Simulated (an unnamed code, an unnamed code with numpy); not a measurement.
# NaCl: the band gap under zero-point and thermal motion, part 4 of 4

How does the gap of NaCl change when the atoms vibrate?

unnamed code; DFT PBE, scalar-relativistic, plane waves, PAW.

So far. Step 12 (Displaced supercell, sign -1): The run ends at a pressure of 1.31 GPa. Step 15 (Reference at rest, 54 atoms): The run ends at a pressure of 1.04 GPa.

The database entry behind the starting cell differs from later determinations by our own check (an axis about 0.4 % short against later determinations), so it need not match the best structure at ambient conditions.

**17. Another volume, V/V0 0.985**

A slightly different volume, for the modes' and the gap's change with it.

This step: DFT PBE, scalar-relativistic, plane waves, PAW (unnamed code).

System of this step: NaCl. The structure is cubic, space group Fm-3m (No. 225). Conventional cell: a = 5.592 Å, b = 5.592 Å, c = 5.592 Å, α = 90.00°, β = 90.00°, γ = 90.00°. Nearest to Na lie 6 Cl at 2.80 Å. Nearest to Cl lie 6 Na at 2.80 Å. Farther neighbours and most contacts between anions are not listed.

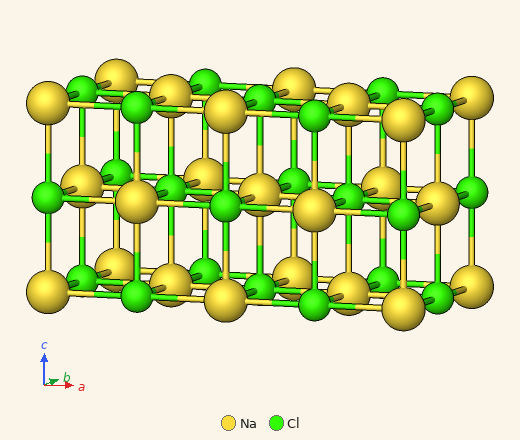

The cell of this step (sodium yellow, chlorine green). 2×1×1 conventional cells are drawn. Some periodic images of atoms are drawn too.

File input.yaml:

```yaml
crystal:
  lattice:
    - [0.0, 2.7958791587, 2.7958791587]
    - [2.7958791587, 0.0, 2.7958791587]
    - [2.7958791587, 2.7958791587, 0.0]
  atoms:
    - { symbol: Na, position: [0.0, 0.0, 0.0] }
    - { symbol: Cl, position: [0.5, 0.5, 0.5] }
kpoints:
  mp_grid: { grid: [9, 9, 9] }
hamiltonian:
  xc: pbe
scf:
  occupations: { method: fixed }
output:
  forces: true
  stress: true
  eigenvalues: true
```

Command:

```sh
$ dft run input.yaml --threads 8 --pin off --max-ram 16384MiB --backend cpu --events-out ev --progress --plain --runs-dir out
```

Numbers of over 12 decimals in the logs are rounded to 6 here.

What it wrote:

```text
[...]
Crystal: 2 atoms, lattice volume = 43.710 Å³
Basis set: ecut = 420 eV, 869 PW (Γ), exchange–correlation on 54×54×54 points (8 copies of the dense FFT grid, shifted against one another)
Bands: 12, of which v1, the nominal top of the filled ones, is band 8 counted from 1 (7 counted from 0)
Symmetry: 48 space group operations
[...]
k-points: 35 of 729
[...]
SCF iter   1: F=—  HF=-2569.544143 eV  |F-HF|=—  |Δ(HF+E_count)|=         —  Δρ=1.01e-3  dr2=6.10e-4  ethr=1.77e-3  ⟨swp⟩=5.0  Hψ=2139  notcnv=0  defer=57
[...]
SCF iter   7: F=-2569.544049 eV  HF=-2569.544049 eV  |F-HF|=1.80e-8  |Δ(HF+E_count)|=   1.26e-7  Δρ=6.09e-6  dr2=2.48e-8  ethr=6.25e-10  ⟨swp⟩=5.0  Hψ=2048  notcnv=0
SCF 1 converged in 7 iterations: F = -2569.544049 eV  dr2 = 2.48e-8
[...]
SCF converged after 7 iterations
Free energy (F): -2569.544049 eV
[...]
Internal energy: -2569.544049 eV  (E = F + TS)
E sigma→0 (E₀):  -2569.544049 eV
Fermi energy:    1.304224 eV
[...]
--- Stress (GPa, compression-positive) ---
        1.487313       0.000000       0.000000
       -0.000000       1.487313       0.000000
       -0.000000       0.000000       1.487313
  P = ⅓ Tr σ = 1.4873 GPa (14.873 kbar)
--- Band table (eV; the first three rows and the last of 35) ---
  k-point 0: bands = [... 4 lower, -11.4110, 1.3042, 1.3042, 1.3042, 6.5130, 12.3604, 12.3604, 12.3604]
  k-point 1: bands = [... 4 lower, -11.3710, 0.9940, 1.2699, 1.2699, 6.9222, 11.9291, 12.5214, 12.5214]
  k-point 2: bands = [... 4 lower, -11.2673, 0.3357, 1.1853, 1.1853, 7.7876, 11.3908, 12.6864, 12.6864]
  k-point 34: bands = [... 4 lower, -10.9883, -0.0732, 0.1861, 0.5920, 10.2167, 10.7638, 11.1122, 13.0517]
```

It took 0.51 s on 8 threads of Arm Neoverse N1, shared host; peak memory 0.37 GiB; 2.3 s of CPU time.

Numbers from this step:

| Property | Result |
| --- | --- |
| free energy | -2569.5440 eV |
| pressure | 1.487 GPa |
| energy per atom | -1284.7720 eV |
| volume per atom | 21.86 Å³ |
| gap on the ground-state mesh | 5.209 eV |
| direct gap on the ground-state mesh | 5.209 eV |

The run ends at a pressure of 1.49 GPa.

**18. Band edges at this volume, V/V0 0.985**

input.yaml, the sections that differ from step 17:

```yaml
scf:
  occupations: { method: gaussian, width: 0.01 }
  n_extra_bands: 8
output:
  eigenvalues: true
  eigenstates: { kpoints: [[0.0, 0.0, 0.0], [0.0, 0.0, 0.0]] }
checkpoint:
  read: start.run
  write: ck
  compress: false
  write_wavefunctions: false
  write_every: 100000
# crystal, kpoints, hamiltonian: as in step 17
```

What it wrote:

```text
[...]
Crystal: 2 atoms, lattice volume = 43.710 Å³
Basis set: ecut = 420 eV, 869 PW (Γ)
Bands: 16, of which v1, the nominal top of the filled ones, is band 8 counted from 1 (7 counted from 0)
Symmetry: 48 space group operations
[...]
k-points: 35 of 729
[...]
SCF iter   3: F=-2569.544031 eV  HF=-2569.544031 eV  |F-HF|=7.30e-10  |Δ(HF+E_count)|=  2.92e-10  Δρ=1.05e-6  dr2=1.52e-10  ethr=3.73e-11  ⟨swp⟩=1.0  Hψ=1375  notcnv=0
SCF 1 converged in 3 iterations: F = -2569.544031 eV  dr2 = 1.52e-10
[...]
SCF converged after 3 iterations
Free energy (F): -2569.544031 eV
[...]
Internal energy: -2569.544031 eV  (E = F + TS)
E sigma→0 (E₀):  -2569.544031 eV
Fermi energy:    3.908589 eV
[...]
--- Band table (eV; the first three rows and the last of 35) ---
  k-point 0: bands = [... 4 lower, -11.4111, 1.3042, 1.3042, 1.3042, 6.5130, 12.3603, 12.3603, 12.3603, ... 4 higher]
  k-point 1: bands = [... 4 lower, -11.3711, 0.9940, 1.2699, 1.2699, 6.9222, 11.9291, 12.5214, 12.5214, ... 4 higher]
  k-point 2: bands = [... 4 lower, -11.2674, 0.3357, 1.1853, 1.1853, 7.7876, 11.3908, 12.6865, 12.6865, ... 4 higher]
  k-point 34: bands = [... 4 lower, -10.9884, -0.0732, 0.1861, 0.5920, 10.2168, 10.7637, 11.1122, 13.0519, ... 4 higher]
```

Elapsed: 0.56 s, on 8 threads; peak memory 0.36 GiB.

From the run's Fermi level; bands 1 to 8 are filled. Levels at the listed points:

```
k1  k2  k3  band 6 (eV)  band 7 (eV)  band 8 (eV)  band 9 (eV)  band 10 (eV)  band 11 (eV)
 0   0   0       -2.604       -2.604       -2.604        2.604         8.452         8.452
 0   0   0       -2.604       -2.604       -2.604        2.604         8.452         8.452
```

**19. Phonons, k-mesh 9×9×9, q mesh 3×3×3 (run 2)**

input.yaml, the sections that differ from step 18:

```yaml
scf:
  occupations: { method: fixed }
output:
  eigenvalues: true
phonons:
  method: dfpt
  qmesh: [3, 3, 3]
  temperatures: { t_max: 1000, t_step: 50 }
  qpath:
    path:
      - [[0.0, 0.0, 0.0], [0.5, 0.0, 0.5], [0.625, 0.25, 0.625]]
      - [[0.375, 0.375, 0.75], [0.0, 0.0, 0.0], [0.5, 0.5, 0.5], [0.5, 0.25, 0.75], [0.5, 0.0, 0.5]]
    npoints: 10
# crystal, kpoints, hamiltonian: as in step 18
# checkpoint: removed
```

What it wrote:

```text
[...]
Crystal: 2 atoms, lattice volume = 43.710 Å³
Basis set: ecut = 420 eV, 869 PW (Γ), exchange–correlation on 54×54×54 points (8 copies of the dense FFT grid, shifted against one another)
Bands: 12, of which v1, the nominal top of the filled ones, is band 8 counted from 1 (7 counted from 0)
Symmetry: 48 space group operations
k-points: 35 of 729
[...]
optical modes at Γ + LO–TO along q̂ = [0.0000, 1.0000, 0.0000]:
      ω (cm⁻¹)  modes    IR ((D/Å)²/amu)
        174.07      2             3.9410
        261.46      1             1.9705
  optical modes at Γ + LO–TO along q̂ = [0.0000, 0.0000, 1.0000]:
      ω (cm⁻¹)  modes    IR ((D/Å)²/amu)
        174.07      2             3.9410
        261.46      1             1.9705
--- Phonons (arbitrary-q DFPT): 4 irreducible q on the 3×3×3 mesh ---
[...]
interpolated dispersion: 63 rows × 6 modes
[...]
[key lines of the parts left out:]
SCF converged after 10 iterations
Free energy (F): -2569.544049 eV
Fermi energy:    1.304038 eV
```

Run time: 35 s. Hardware: 8 threads; peak memory 0.83 GiB; 4.3 min of CPU time.

LO-TO term included. Phonon branches along the path, in cm⁻¹:

```
    point  branch 1  branch 2  branch 3  branch 4  branch 5  branch 6
        Γ         0         0         0       174       174       262
        X        85        85       134       182       182       197
        U       102       126       134       170       186       194
jump to K       102       126       134       170       186       194
        Γ         0         0         0       174       174       262
        L       122       122       144       144       182       221
        W       117       117       142       160       191       191
        X        85        85       134       182       182       197
```

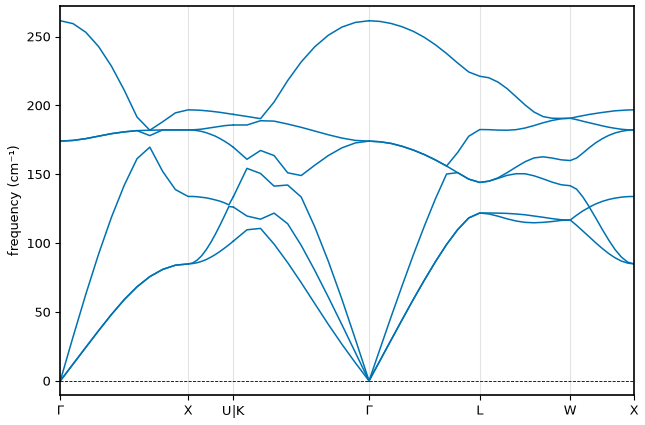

Phonon branches along the path.

On this path the spectrum ends at 262 cm⁻¹ (at Γ). No branch goes imaginary on this path.

**20. Another volume, V/V0 1.015**

A slightly different volume, for the modes' and the gap's change with it.

The cell differs from the one that the last finished run ended in (a 3.954 → 3.994 Å, b 3.954 → 3.994 Å, c 3.954 → 3.994 Å).

input.yaml, the sections that differ from step 19:

```yaml
crystal:
  lattice:
    - [0.0, 2.8239803296, 2.8239803296]
    - [2.8239803296, 0.0, 2.8239803296]
    - [2.8239803296, 2.8239803296, 0.0]
  atoms:
    - { symbol: Na, position: [0.0, 0.0, 0.0] }
    - { symbol: Cl, position: [0.5, 0.5, 0.5] }
output:
  forces: true
  stress: true
  eigenvalues: true
# kpoints, hamiltonian, scf: as in step 19
# phonons: removed
```

What it wrote:

```text
[...]
Crystal: 2 atoms, lattice volume = 45.042 Å³
Basis set: ecut = 420 eV, 893 PW (Γ), exchange–correlation on 54×54×54 points (8 copies of the dense FFT grid, shifted against one another)
Bands: 12, of which v1, the nominal top of the filled ones, is band 8 counted from 1 (7 counted from 0)
Symmetry: 48 space group operations
[...]
k-points: 35 of 729
[...]
--- Band table (eV; the first three rows and the last of 35) ---
  k-point 0: bands = [... 4 lower, -11.5738, 1.0729, 1.0729, 1.0729, 6.1639, 12.1022, 12.1022, 12.1022]
  k-point 1: bands = [... 4 lower, -11.5371, 0.7768, 1.0407, 1.0407, 6.5630, 11.6674, 12.2572, 12.2572]
  k-point 2: bands = [... 4 lower, -11.4421, 0.1481, 0.9614, 0.9614, 7.4209, 11.1026, 12.4038, 12.4038]
  k-point 34: bands = [... 4 lower, -11.1857, -0.2387, 0.0094, 0.3969, 9.8612, 10.4746, 10.7824, 12.6730]
[key lines of the parts left out:]
SCF converged after 7 iterations
Free energy (F): -2569.552769 eV
Fermi energy:    1.072916 eV
P = ⅓ Tr σ = 0.6357 GPa (6.357 kbar)
```

The job ended after 0.49 s (8 threads; peak memory 0.36 GiB; 2.2 s of CPU time).

This step gave:

| Property | Result |
| --- | --- |
| free energy | -2569.5528 eV |
| pressure | 0.6357 GPa |
| energy per atom | -1284.7764 eV |
| volume per atom | 22.52 Å³ |
| gap on the ground-state mesh | 5.091 eV |
| direct gap on the ground-state mesh | 5.091 eV |

For the gap on the ground-state mesh, step 17 gave 5.21 eV; this run, with V/V0 1.015, gives 5.09 eV.

**21. Band edges at this volume, V/V0 1.015**

input.yaml, the sections that differ from step 20:

```yaml
scf:
  occupations: { method: gaussian, width: 0.01 }
  n_extra_bands: 8
output:
  eigenvalues: true
  eigenstates: { kpoints: [[0.0, 0.0, 0.0], [0.0, 0.0, 0.0]] }
checkpoint:
  read: start.run
  write: ck
  compress: false
  write_wavefunctions: false
  write_every: 100000
# crystal, kpoints, hamiltonian: as in step 20
```

What it wrote:

```text
[...]
Crystal: 2 atoms, lattice volume = 45.042 Å³
Basis set: ecut = 420 eV, 893 PW (Γ)
Bands: 16, of which v1, the nominal top of the filled ones, is band 8 counted from 1 (7 counted from 0)
Symmetry: 48 space group operations
[...]
k-points: 35 of 729
[...]
--- Band table (eV; the first three rows and the last of 35) ---
  k-point 0: bands = [... 4 lower, -11.5741, 1.0727, 1.0727, 1.0727, 6.1638, 12.1022, 12.1022, 12.1022, ... 4 higher]
  k-point 1: bands = [... 4 lower, -11.5374, 0.7766, 1.0406, 1.0406, 6.5629, 11.6673, 12.2571, 12.2571, ... 4 higher]
  k-point 2: bands = [... 4 lower, -11.4424, 0.1479, 0.9612, 0.9612, 7.4208, 11.1025, 12.4038, 12.4038, ... 4 higher]
  k-point 34: bands = [... 4 lower, -11.1860, -0.2388, 0.0093, 0.3968, 9.8613, 10.4745, 10.7823, 12.6731, ... 4 higher]
[key lines of the parts left out:]
SCF converged after 3 iterations
Free energy (F): -2569.552744 eV
Fermi energy:    3.618296 eV
```

It took 0.57 s on 8 threads; peak memory 0.36 GiB; 2.4 s of CPU time.

This step gave:

* free energy: -2569.5527 eV

From the run's Fermi level; bands 1 to 8 are filled. Levels at the listed points:

```
k1  k2  k3  band 6 (eV)  band 7 (eV)  band 8 (eV)  band 9 (eV)  band 10 (eV)  band 11 (eV)
 0   0   0       -2.546       -2.546       -2.546        2.546         8.484         8.484
 0   0   0       -2.546       -2.546       -2.546        2.546         8.484         8.484
```

**22. Phonons, k-mesh 9×9×9, q mesh 3×3×3 (run 3)**

input.yaml, the sections that differ from step 21:

```yaml
scf:
  occupations: { method: fixed }
output:
  eigenvalues: true
phonons:
  method: dfpt
  qmesh: [3, 3, 3]
  temperatures: { t_max: 1000, t_step: 50 }
  qpath:
    path:
      - [[0.0, 0.0, 0.0], [0.5, 0.0, 0.5], [0.625, 0.25, 0.625]]
      - [[0.375, 0.375, 0.75], [0.0, 0.0, 0.0], [0.5, 0.5, 0.5], [0.5, 0.25, 0.75], [0.5, 0.0, 0.5]]
    npoints: 10
# crystal, kpoints, hamiltonian: as in step 21
# checkpoint: removed
```

What it wrote:

```text
[...]
Crystal: 2 atoms, lattice volume = 45.042 Å³
Basis set: ecut = 420 eV, 893 PW (Γ), exchange–correlation on 54×54×54 points (8 copies of the dense FFT grid, shifted against one another)
Bands: 12, of which v1, the nominal top of the filled ones, is band 8 counted from 1 (7 counted from 0)
Symmetry: 48 space group operations
k-points: 35 of 729
[...]
optical modes at Γ + LO–TO along q̂ = [0.0000, 1.0000, 0.0000]:
      ω (cm⁻¹)  modes    IR ((D/Å)²/amu)
        161.52      2             3.9983
        252.87      1             1.9992
  optical modes at Γ + LO–TO along q̂ = [0.0000, 0.0000, 1.0000]:
      ω (cm⁻¹)  modes    IR ((D/Å)²/amu)
        161.52      2             3.9983
        252.87      1             1.9992
--- Phonons (arbitrary-q DFPT): 4 irreducible q on the 3×3×3 mesh ---
[...]
interpolated dispersion: 63 rows × 6 modes
[...]
[key lines of the parts left out:]
SCF converged after 10 iterations
Free energy (F): -2569.552770 eV
Fermi energy:    1.072586 eV
```

Elapsed: 35 s, on 8 threads; peak memory 0.84 GiB.

**23. Thermal expansion and the gap**

Mode Grüneisen parameters and the bulk modulus give the expansion, and the volume potential turns it into a shift of the gap.

This step: DFT PBE, scalar-relativistic, plane waves, PAW (unnamed code with numpy post-processing).

This step gave:

* bulk modulus: 28.4 GPa
* mean Grüneisen: 1.608
* volume deformation potential of the gap: -3.921 eV

Modes matched by rank; isotropic. Lattice part, by row:

```
T (K)  dV/V from the static cell (%)  volume expansion (1e-6/K)  gap shift (meV)
    0                          1.169                          -            -45.9
  100                          1.473                       71.2            -57.7
  200                          2.337                       95.2            -91.7
  300                          3.323                        101           -130.3
  400                          4.344                        103           -170.3
  600                          6.422                        105           -251.8
  800                          8.519                        105             -334
```

**24. Summary of results**

| Quantity | Value |
| --- | --- |
| zero-point shift from zone-centre modes alone | 6 meV |
| gap shift at 0 K, 2×2×2 cells (16 atoms) | -60 meV ± 1 |
| gap shift at 0 K, 3×3×3 cells (54 atoms) | -94 meV ± 5 |
| gap shift at 300 K, 3×3×3 cells (54 atoms) | -232 meV ± 12 |
| gap shift at 600 K, 3×3×3 cells (54 atoms) | -424 meV ± 19 |
| shift by zero-point expansion | -46 meV |
| further shift by expansion from 0 to 300 K | -84 meV |

Zero-point motion shifts the gap of NaCl by about -94 meV in a supercell of 54 atoms. From 0 to 600 K the vibrations narrow the gap by 330 meV at fixed cell. The zero-point shift moves from -60 to -94 meV between the smallest and the largest supercell, so size matters more than the noise. The crystal is polar: long-wave LO modes that the supercell lacks would add about -290 meV at 0 K by a Fröhlich model. The method is adiabatic and samples the harmonic distribution with a few configurations. The expansion comes from force constants on a 3×3×3 mesh. Among zone-centre modes the one at 168 cm⁻¹ moves the gap most. Zone-centre modes alone weigh one wavevector as if it stood for the whole zone. The cell is held at the given size, where this functional leaves a pressure of 1.0 GPa; gaps, masses and elastic constants belong to that cell. Without spin–orbit coupling the valence top is threefold; the coupling would split off one band and change the heavy-hole masses.

[Launcher and loader lines and one remark on files are left out of these logs.]

[Logs are printed without paths, hosts, clocks, repeated set-up lines and the standing remarks that a program may print on its own settings, such as how far it seeks lower states.]

[Hosts, paths, dates, database ids (printed as entryN), source tags and the programs' standing remarks are cut or masked in the printed files.]
